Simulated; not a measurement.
Consider CrI2, space group C2/m.

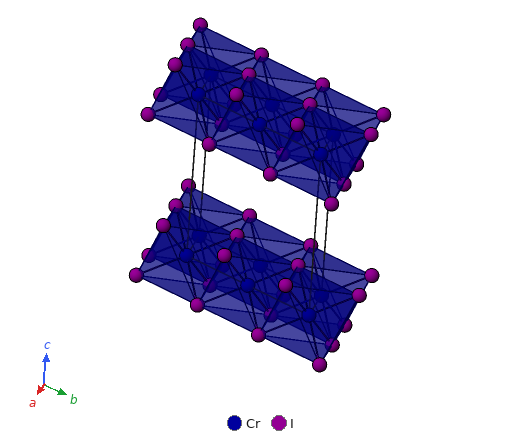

The structure (chromium blue, iodine purple). Some periodic images of atoms are drawn too.

It takes space group C2/m (No. 12, monoclinic). Conventional cell: a = 7.871 Å, b = 3.947 Å, c = 8.096 Å, α = 90.00°, β = 115.40°, γ = 90.00°. Nearest to Cr lie 6 I at 2.74 to 3.37 Å. Nearest to I lie 3 Cr at 2.74 to 3.37 Å. Farther neighbours and most contacts between anions are not listed.

```yaml
crystal:
  lattice:
    - [3.93545, -1.97348, 0.00000]
    - [7.87090, 3.94697, 0.00000]
    - [-3.47249, 0.00000, 7.31390]
  atoms:
    - { symbol: Cr, position: [0.00000, 0.00000, 0.00000] }
    - { symbol: Cr, position: [0.00000, 0.50000, 0.00000] }
    - { symbol: I, position: [0.27636, 0.13818, 0.77674] }
    - { symbol: I, position: [0.27636, 0.63818, 0.77674] }
    - { symbol: I, position: [0.72364, 0.36182, 0.22326] }
    - { symbol: I, position: [0.72364, 0.86182, 0.22326] }
```

Level of theory: PBEsol with U = 3.5 eV on Cr d; plane-wave spin-polarised DFT, collinear, PAW, self-consistent single point; PAW set soft_1. Run with cutoff 420 eV, 8×4×4 k-mesh, Fermi-Dirac occupations, smearing width 0.05 eV, search for lower states off, initial order antiferro q=(0,1/2,0) +-, supercell matrix ([1, 0, 0], [0, 2, 0], [0, 0, 1]), start orbitals matrices of the lowest run so far, PAW set soft 1, starting moments 3 -3 0 0 0 0 μB. Functional: PBEsol with U = 3.5 eV on Cr d. The cell is a computed entry of a database, at its computed volume; whether it is the phase that this substance takes at low temperature was not checked, so the results belong to this structure alone. The program's own search for lower states was off in the run that this rests on.

Give the site moment at this level of theory.

Opposed moments of equal size cancel, so the cell has no net moment. Symmetry leaves 2 kinds of site among the 6 atoms, and equivalent atoms carry values of equal size. Of the site moment by atom, the largest in size is 3.75 μB, on Cr1.

Site moment by atom:

```csv
atom,site moment (μB)
Cr1,3.75
Cr2,-3.75
I3,0.01
I4,-0.01
I5,-0.01
I6,0.01
```

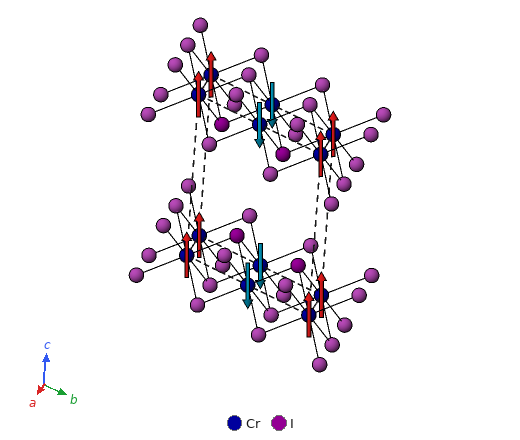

Site moment as arrows, the longest 3.75 μB. Up and down stand for the sign. Arrows give size and sign along the axis of quantisation, drawn up and down the page. The two directions have two colours.

Run time: 18 s on 4 threads of Arm Neoverse V1, shared host (SCF, PBEsol+U, spin-polarised, CrI2, 6 atoms, k-mesh 8×4×4, cutoff 420 eV).

[Logs and program files are shortened in this print: banners, set-up blocks, solver, clock and traceback lines can be left out without a mark of their own.]

[Logs are printed without paths, hosts, clocks, repeated set-up lines and the standing remarks that a program may print on its own settings, such as how far it seeks lower states.]

[Hosts, paths, dates, database ids (printed as entryN), source tags and the programs' standing remarks are cut or masked in the printed files.]

[Where a cell is said to come from a database of computed structures, the database is the Materials Project.]
